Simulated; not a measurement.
**Geometry relaxation of BaLiF3 (part 1 of 2)**

System: BaLiF3 (Pm-3m, 5 atoms in the cell).
Method: DFT LDA, scalar-relativistic, plane waves, PAW, no spin polarisation.

The structure derives from a Materials Project entry. Figures and captions count atoms from 1; the log counts them from 0 in places.

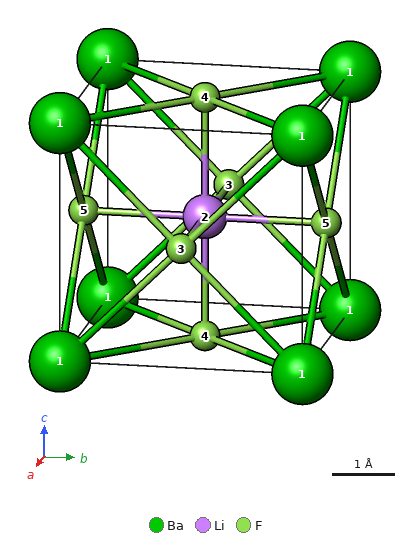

**Figure 1.** The structure as given in the input (ball-and-stick view of the cell of the calculation, seen slightly off an axis; atoms are numbered from 1 in the order of the input).

## Summary

```json
{"quantity": "outcome", "value": "converged"}
{"quantity": "space group (tolerance 0.01 Å)", "value": "Pm-3m (221)"}
{"quantity": "electrons treated", "value": "34"}
{"quantity": "free energy", "value": "−8372.1775 eV"}
{"quantity": "Fermi energy", "value": "8.737 eV"}
{"quantity": "gap on the k-point mesh", "value": "6.67 eV"}
{"quantity": "pressure", "value": "−0.02 GPa"}
{"quantity": "final volume", "value": "58.77 Å³"}
{"quantity": "largest force (length of the vector) at the end", "value": "under 0.001 eV/Å"}
{"quantity": "final cell", "value": "a = 3.888 Å, b = 3.888 Å, c = 3.888 Å, α = 90.00°, β = 90.00°, γ = 90.00°"}
{"quantity": "hardware", "value": "2 threads of Intel Xeon @ 2.50GHz (Skylake/Cascade Lake), 189 GiB of memory available, shared host"}
{"quantity": "wall time", "value": "21 s (CPU time 29 s)"}
{"quantity": "peak memory", "value": "0.38 GiB"}
```

## Input
```yaml
crystal:
  lattice:
    - [3.98858164, 0.0, 0.0]
    - [0.0, 3.98858164, 0.0]
    - [0.0, 0.0, 3.98858164]
  atoms:
    - { symbol: Ba, position: [0.0, 0.0, 0.0] }
    - { symbol: Li, position: [0.5, 0.5, 0.5] }
    - { symbol: F, position: [0.0, 0.5, 0.5] }
    - { symbol: F, position: [0.5, 0.5, 0.0] }
    - { symbol: F, position: [0.5, 0.0, 0.5] }
basis:
  ecutwfc: 420
kpoints:
  mp_grid: { grid: [6, 6, 6] }
hamiltonian:
  xc: lda
scf:
  occupations: { method: gaussian, width: 0.02 }
output:
  forces: true
  stress: true
  eigenvalues: true
  write_density: true
  write_potential: true
  elf: true
  volumetric_format: npy
relax:
  adjacent_minimum: "off"
  f_tol: 0.005
  max_steps: 80
  cell: { stress_tol: 0.05 }
```

Launch command:
```bash
dft run input.yaml --threads 2 --pin off --max-ram 5120MiB --backend cpu --events-out ev --progress --plain --runs-dir out
```

## The program's output
```
Engine: dft, x86_64-unknown-linux-gnu
Pseudopotentials: kind: paw
Pseudopotential: Ba, paw, valence charge 10, recommended cutoff 420 eV (normal), Ba.paw
Pseudopotential: Li, paw, valence charge 3, recommended cutoff 420 eV (normal), Li.paw
Pseudopotential: F, paw, valence charge 7, recommended cutoff 420 eV (normal), F.paw
Functional definition: SPW92
  exchange = slater_x
  correlation = pw_c
Crystal: 5 atoms, lattice volume = 63.453 Å³
Basis set: ecut = 420 eV, 1237 PW (Γ)
Bands: 22, of which v1, the nominal top of the filled ones, is band 17 counted from 1 (16 counted from 0)
Symmetry: 48 space group operations
Space group: Pm-3m (ITA 221), of the structure as read, at distance tolerance 4.0e-5 Å
k-points: 20 of 216
Non-local potential: Ba, projectors of the file, l = 0: 3, l = 1: 2, l = 2: 2, l = 3: 2
Non-local potential: Li, projectors of the file, l = 0: 3, l = 1: 2, l = 2: 1
Non-local potential: F, projectors of the file, l = 0: 2, l = 1: 2, l = 2: 1
PAW form: soft (Blöchl's): semilocal exchange-correlation on the pseudo side does not see the compensation charge
PAW frozen core: Ba, regenerated for the run's functional, and the local potential with it (the file was generated under x = pbe(κ = 0.804, μ = 0.2195149727645171), c = pbe(β = 0.06672455060314922))
PAW frozen core: F, regenerated for the run's functional, and the local potential with it (the file was generated under x = pbe(κ = 0.804, μ = 0.2195149727645171), c = pbe(β = 0.06672455060314922))
PAW one-centre angular grid: Ba, 194 points (default); XC on 64 Gauss nodes
PAW one-centre angular grid: Li, 110 points (default); XC on 64 Gauss nodes
PAW one-centre angular grid: F, 110 points (default); XC on 64 Gauss nodes
Initial density: superposition of atomic densities (neutral atoms: chi_scale 0, normalization atom), corrected by the library's trained network
Initial wavefunctions: pseudopotential atomic-orbital guess
Functional: x = slater, c = lda
SCF iter   1: F=—  HF=-8372.138642 eV  |F-HF|=—  |Δ(HF+E_count)|=         —  Δρ=1.95e-2  dr2=1.71e-1  ethr=1.77e-3  ⟨swp⟩=10.3  Hψ=2839  notcnv=0
preconditioner: auto → Resta (q_TF=auto, 2.459 Å⁻¹)  ε∞=3.5  [insulator: Δε(μ)=6.240 eV  Ē_g=16.528 eV  σ=0.020 eV  W_gap=1.00  n_scr=18 (ndim 8)  ℏωp=26.4 eV  f_vac=0.000  D(μ)=0.00/eV (n_scr^D=0)  ε∞_Penn≈3.5]
SCF iter   2: F=—  HF=-8372.085429 eV  |F-HF|=—  |Δ(HF+E_count)|=   5.32e-2  Δρ=5.11e-3  dr2=4.52e-3  ethr=5.04e-4  ⟨swp⟩=2.6  Hψ=950  notcnv=0  defer=19
SCF iter   3: F=—  HF=-8372.083556 eV  |F-HF|=—  |Δ(HF+E_count)|=   1.87e-3  Δρ=2.04e-3  dr2=1.39e-3  ethr=1.33e-5  ⟨swp⟩=2.0  Hψ=838  notcnv=0  defer=20
SCF iter   4: F=—  HF=-8372.083150 eV  |F-HF|=—  |Δ(HF+E_count)|=   4.06e-4  Δρ=7.66e-4  dr2=1.89e-4  ethr=4.08e-6  ⟨swp⟩=2.0  Hψ=440  notcnv=0  defer=20
SCF iter   5: F=—  HF=-8372.083084 eV  |F-HF|=—  |Δ(HF+E_count)|=   6.54e-5  Δρ=1.38e-4  dr2=6.49e-6  ethr=5.56e-7  ⟨swp⟩=2.0  Hψ=440  notcnv=0  defer=20
SCF iter   6: F=—  HF=-8372.083083 eV  |F-HF|=—  |Δ(HF+E_count)|=   1.18e-6  Δρ=1.15e-5  dr2=5.06e-8  ethr=2.94e-10  ⟨swp⟩=12.3  Hψ=3492  notcnv=0
SCF iter   7: F=-8372.083083 eV  HF=-8372.083083 eV  |F-HF|=2.91e-10  |Δ(HF+E_count)|=   1.24e-8  Δρ=9.58e-7  dr2=5.27e-10  ethr=1.49e-10  ⟨swp⟩=5.8  Hψ=2422  notcnv=0
SCF 1 converged in 7 iterations: F = -8372.083083 eV  dr2 = 5.27e-10
  greatest PAW one-centre occupation: 1.000 electrons in one spin orbital (limit 2), on the Li atom at site 1 (counted from 0), in its partial waves of l = 0
relax step   1: F+E_penalty+E_count = -8372.08308328 eV  Δ(F+E_penalty+E_count) = +0.000e0 eV  max|allowed force component| = 1.984e-29 eV/Å  Δτ_max = 0.0000 Å  P = -5.979 GPa  Ω = 63.453 Å³  (7 SCF iters, dr2 threshold 1.00e-7 eV, accepted)
Crystal: 5 atoms, lattice volume = 58.968 Å³
Basis set: ecut = 420 eV, 1189 PW (Γ)
Initial density: handed on by an earlier stage of this run
Initial wavefunctions: those handed on with the density
iter 1 solved again at ethr=3.65e-5 eV; its pass at ethr=3.10e-3 eV (dr2=1.24e-2 eV) is discarded
SCF iter   1: F=—  HF=-8372.197247 eV  |F-HF|=—  |Δ(HF+E_count)|=         —  Δρ=3.92e-3  dr2=1.21e-2  ethr=3.65e-5  ⟨swp⟩=1.6  Hψ=2971  notcnv=0
preconditioner: auto → Resta (q_TF=auto, 2.489 Å⁻¹)  ε∞=3.6  [insulator: Δε(μ)=6.541 eV  Ē_g=17.111 eV  σ=0.020 eV  W_gap=1.00  n_scr=18 (ndim 8)  ℏωp=27.4 eV  f_vac=0.000  D(μ)=0.00/eV (n_scr^D=0)  ε∞_Penn≈3.6]
SCF iter   2: F=—  HF=-8372.193498 eV  |F-HF|=—  |Δ(HF+E_count)|=   3.75e-3  Δρ=2.55e-3  dr2=2.69e-3  ethr=3.56e-5  ⟨swp⟩=3.0  Hψ=780  notcnv=0
SCF iter   3: F=—  HF=-8372.192436 eV  |F-HF|=—  |Δ(HF+E_count)|=   1.06e-3  Δρ=8.61e-4  dr2=6.80e-4  ethr=7.92e-6  ⟨swp⟩=2.3  Hψ=754  notcnv=0
SCF iter   4: F=—  HF=-8372.192180 eV  |F-HF|=—  |Δ(HF+E_count)|=   2.55e-4  Δρ=2.26e-4  dr2=1.86e-5  ethr=2.00e-6  ⟨swp⟩=2.0  Hψ=725  notcnv=0
SCF iter   5: F=—  HF=-8372.192176 eV  |F-HF|=—  |Δ(HF+E_count)|=   4.57e-6  Δρ=2.14e-5  dr2=3.23e-7  ethr=1.47e-9  ⟨swp⟩=9.0  Hψ=3666  notcnv=0
SCF iter   6: F=-8372.192176 eV  HF=-8372.192176 eV  |F-HF|=5.39e-9  |Δ(HF+E_count)|=   1.04e-7  Δρ=3.93e-6  dr2=1.36e-8  ethr=9.50e-10  ⟨swp⟩=6.1  Hψ=2721  notcnv=0
SCF 2 converged in 6 iterations: F = -8372.192176 eV  dr2 = 1.36e-8
relax step   2: F+E_penalty+E_count = -8372.19217569 eV  Δ(F+E_penalty+E_count) = -1.091e-1 eV  max|allowed force component| = 1.735e-29 eV/Å  Δτ_max = 0.0000 Å  P = +0.192 GPa  Ω = 58.968 Å³  energy of the carried Pulay correction = +2.288e-2 eV  (6 SCF iters, dr2 threshold 5.00e-7 eV, accepted)
Crystal: 5 atoms, lattice volume = 59.098 Å³
iter 1 solved again at ethr=2.58e-8 eV; its pass at ethr=3.10e-3 eV (dr2=8.78e-6 eV) is discarded
SCF iter   1: F=—  HF=-8372.191563 eV  |F-HF|=—  |Δ(HF+E_count)|=         —  Δρ=1.10e-4  dr2=9.76e-6  ethr=2.58e-8  ⟨swp⟩=2.0  Hψ=2797  notcnv=0
preconditioner: auto → Resta (q_TF=auto, 2.488 Å⁻¹)  ε∞=3.5  [insulator: Δε(μ)=6.671 eV  Ē_g=17.174 eV  σ=0.020 eV  W_gap=1.00  n_scr=18 (ndim 8)  ℏωp=27.3 eV  f_vac=0.000  D(μ)=0.00/eV (n_scr^D=0)  ε∞_Penn≈3.5]
SCF iter   2: F=—  HF=-8372.191560 eV  |F-HF|=—  |Δ(HF+E_count)|=   3.07e-6  Δρ=7.38e-5  dr2=2.45e-6  ethr=2.58e-8  ⟨swp⟩=2.2  Hψ=592  notcnv=0
SCF iter   3: F=—  HF=-8372.191559 eV  |F-HF|=—  |Δ(HF+E_count)|=   9.67e-7  Δρ=2.84e-5  dr2=5.89e-7  ethr=7.21e-9  ⟨swp⟩=2.8  Hψ=825  notcnv=0
SCF iter   4: F=-8372.191559 eV  HF=-8372.191559 eV  |F-HF|=4.32e-9  |Δ(HF+E_count)|=   2.03e-7  Δρ=6.59e-6  dr2=1.54e-8  ethr=2.71e-10  ⟨swp⟩=6.5  Hψ=2835  notcnv=0
SCF 3 converged in 4 iterations: F = -8372.191559 eV  dr2 = 1.54e-8
relax step   3: F+E_penalty+E_count = -8372.19155859 eV  Δ(F+E_penalty+E_count) = +6.171e-4 eV  max|allowed force component| = 1.028e-29 eV/Å  Δτ_max = 0.0000 Å  P = -0.021 GPa  Ω = 59.098 Å³  energy of the carried Pulay correction = +2.220e-2 eV  (4 SCF iters, dr2 threshold 9.21e-8 eV, accepted)
Initial wavefunctions: pseudopotential atomic-orbital guess (no wavefunctions were taken with the density)
iter 1 solved again at ethr=6.09e-7 eV; its pass at ethr=3.10e-3 eV (dr2=2.07e-4 eV) is discarded
SCF iter   1: F=—  HF=-8372.176921 eV  |F-HF|=—  |Δ(HF+E_count)|=         —  Δρ=7.27e-4  dr2=4.42e-5  ethr=6.09e-7  ⟨swp⟩=3.3  Hψ=3898  notcnv=0
preconditioner: auto → Resta (q_TF=auto, 2.488 Å⁻¹)  ε∞=3.5  [insulator: Δε(μ)=6.666 eV  Ē_g=17.172 eV  σ=0.020 eV  W_gap=1.00  n_scr=18 (ndim 8)  ℏωp=27.3 eV  f_vac=0.000  D(μ)=0.00/eV (n_scr^D=0)  ε∞_Penn≈3.5]
SCF iter   2: F=—  HF=-8372.176912 eV  |F-HF|=—  |Δ(HF+E_count)|=   9.56e-6  Δρ=3.11e-4  dr2=1.16e-5  ethr=1.30e-7  ⟨swp⟩=2.0  Hψ=738  notcnv=0
SCF iter   3: F=—  HF=-8372.176909 eV  |F-HF|=—  |Δ(HF+E_count)|=   3.00e-6  Δρ=1.36e-4  dr2=1.36e-6  ethr=3.40e-8  ⟨swp⟩=2.2  Hψ=615  notcnv=0
SCF iter   4: F=—  HF=-8372.176912 eV  |F-HF|=—  |Δ(HF+E_count)|=   3.30e-6  Δρ=2.65e-6  dr2=1.42e-9  ethr=3.99e-9  ⟨swp⟩=2.3  Hψ=757  notcnv=0
SCF iter   5: F=-8372.176912 eV  HF=-8372.176912 eV  |F-HF|=0.00e0  |Δ(HF+E_count)|=  1.64e-11  Δρ=2.85e-7  dr2=3.74e-11  ethr=1.00e-12  ⟨swp⟩=7.5  Hψ=2397  notcnv=0
SCF 4 converged in 5 iterations: F = -8372.176912 eV  dr2 = 3.74e-11
relax step   4: F+E_penalty+E_count = -8372.17691212 eV  Δ(F+E_penalty+E_count) = +1.465e-2 eV  max|allowed force component| = 4.352e-30 eV/Å  Δτ_max = 0.0000 Å  P = -0.531 GPa  Ω = 59.098 Å³  stress off target by 5.31e-1 GPa  SCF on the basis re-selected at this cell (its energy is not comparable with the rows above)  (5 SCF iters)
basis re-selected at this cell: Δ(F+E_penalty+E_count) = +1.465e-2 eV, ΔP = -0.510 GPa vs the last step (what re-selecting the basis moved, of the pressure what is left beyond the Pulay correction that the steps carried, after the strain that the cell walked since its last selection, with what the two solves' SCF thresholds leave and, on support functions, any second-order correction that the steps lacked; it is no measure of the basis error at this ecutwfc). This SCF's stress stands 5.31e-1 GPa from its target on what of the cell is left free (relax.cell.stress_tol is 5.00e-2 GPa) and its largest allowed force component is 4.35e-30 eV/Å (relax.f_tol is 5.00e-3 eV/Å): not within both, so this SCF does not close the relaxation
Crystal: 5 atoms, lattice volume = 58.773 Å³
iter 1 solved again at ethr=1.69e-7 eV; its pass at ethr=3.10e-3 eV (dr2=5.74e-5 eV) is discarded
SCF iter   1: F=—  HF=-8372.179154 eV  |F-HF|=—  |Δ(HF+E_count)|=         —  Δρ=2.85e-4  dr2=6.05e-5  ethr=1.69e-7  ⟨swp⟩=2.0  Hψ=2812  notcnv=0
preconditioner: auto → Resta (q_TF=auto, 2.490 Å⁻¹)  ε∞=3.5  [insulator: Δε(μ)=6.665 eV  Ē_g=17.203 eV  σ=0.020 eV  W_gap=1.00  n_scr=18 (ndim 8)  ℏωp=27.4 eV  f_vac=0.000  D(μ)=0.00/eV (n_scr^D=0)  ε∞_Penn≈3.5]
SCF iter   2: F=—  HF=-8372.179135 eV  |F-HF|=—  |Δ(HF+E_count)|=   1.92e-5  Δρ=1.88e-4  dr2=1.56e-5  ethr=1.69e-7  ⟨swp⟩=2.5  Hψ=612  notcnv=0
SCF iter   3: F=—  HF=-8372.179129 eV  |F-HF|=—  |Δ(HF+E_count)|=   6.33e-6  Δρ=7.61e-5  dr2=3.83e-6  ethr=4.60e-8  ⟨swp⟩=2.4  Hψ=738  notcnv=0
SCF iter   4: F=-8372.179128 eV  HF=-8372.179128 eV  |F-HF|=3.65e-8  |Δ(HF+E_count)|=   1.30e-6  Δρ=1.71e-5  dr2=1.10e-7  ethr=1.47e-9  ⟨swp⟩=8.4  Hψ=3423  notcnv=0
SCF 5 converged in 4 iterations: F = -8372.179128 eV  dr2 = 1.10e-7
relax step   5: F+E_penalty+E_count = -8372.17912769 eV  Δ(F+E_penalty+E_count) = -2.216e-3 eV  max|allowed force component| = 3.839e-29 eV/Å  Δτ_max = 0.0000 Å  P = +0.008 GPa  Ω = 58.773 Å³  energy of the carried Pulay correction = +1.684e-3 eV  (4 SCF iters, dr2 threshold 5.00e-7 eV, accepted)
iter 1 solved again at ethr=7.22e-7 eV; its pass at ethr=3.10e-3 eV (dr2=2.45e-4 eV) is discarded
SCF iter   1: F=—  HF=-8372.177452 eV  |F-HF|=—  |Δ(HF+E_count)|=         —  Δρ=8.00e-5  dr2=5.74e-7  ethr=7.22e-7  ⟨swp⟩=3.0  Hψ=3898  notcnv=0
eigensolver tolerance schedule: the retry pair's looser diagonalisation over-reported the residual by 426.21 of it (diagonalisation noise at 0.11 of the residual, at the tolerance the schedule requests for it); recorded, not acted on — ethr = c·dr2/N_el stays at c = 1.0e-1
preconditioner: auto → Resta (q_TF=auto, 2.490 Å⁻¹)  ε∞=3.5  [insulator: Δε(μ)=6.674 eV  Ē_g=17.209 eV  σ=0.020 eV  W_gap=1.00  n_scr=18 (ndim 8)  ℏωp=27.4 eV  f_vac=0.000  D(μ)=0.00/eV (n_scr^D=0)  ε∞_Penn≈3.5]
SCF iter   2: F=—  HF=-8372.177453 eV  |F-HF|=—  |Δ(HF+E_count)|=   9.99e-7  Δρ=3.63e-5  dr2=1.76e-7  ethr=1.69e-9  ⟨swp⟩=2.1  Hψ=783  notcnv=0
SCF iter   3: F=—  HF=-8372.177453 eV  |F-HF|=—  |Δ(HF+E_count)|=   1.99e-8  Δρ=1.28e-5  dr2=2.55e-8  ethr=5.16e-10  ⟨swp⟩=2.3  Hψ=588  notcnv=0
SCF iter   4: F=—  HF=-8372.177453 eV  |F-HF|=—  |Δ(HF+E_count)|=   6.89e-9  Δρ=1.02e-6  dr2=1.31e-9  ethr=7.49e-11  ⟨swp⟩=2.0  Hψ=634  notcnv=0
SCF iter   5: F=-8372.177453 eV  HF=-8372.177453 eV  |F-HF|=1.09e-11  |Δ(HF+E_count)|=  5.57e-10  Δρ=1.60e-7  dr2=1.62e-11  ethr=1.00e-12  ⟨swp⟩=5.4  Hψ=2596  notcnv=0
SCF 6 converged in 5 iterations: F = -8372.177453 eV  dr2 = 1.62e-11
relax step   6: F+E_penalty+E_count = -8372.17745332 eV  Δ(F+E_penalty+E_count) = +1.674e-3 eV  max|allowed force component| = 3.029e-29 eV/Å  Δτ_max = 0.0000 Å  P = -0.025 GPa  Ω = 58.773 Å³  stress off target by 2.48e-2 GPa  SCF on the basis re-selected at this cell (its energy is not comparable with the rows above)  (5 SCF iters)
```

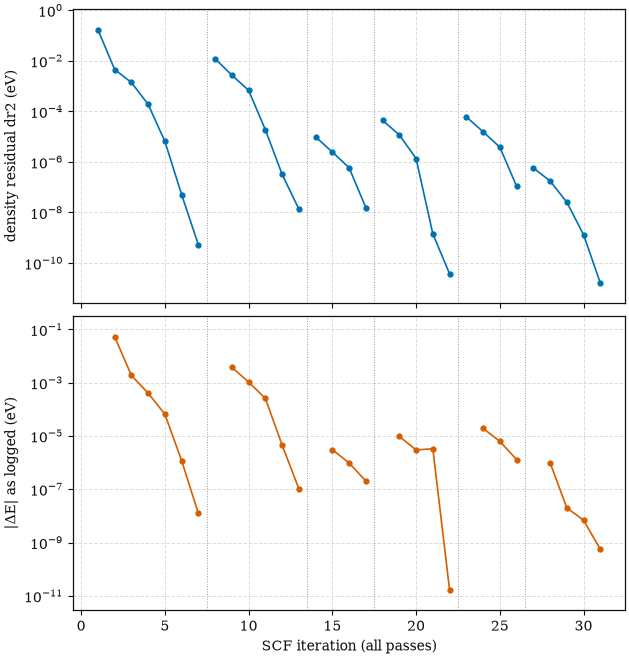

**Figure 2.** Convergence of the self-consistent field: density residual dr2 and size of the energy change against the SCF iteration. The dotted lines part the SCF passes of the relaxation: geometry steps, rejected trials and re-solves on a re-selected basis. The 6 passes take 4 to 7 iterations each, 31 in all.
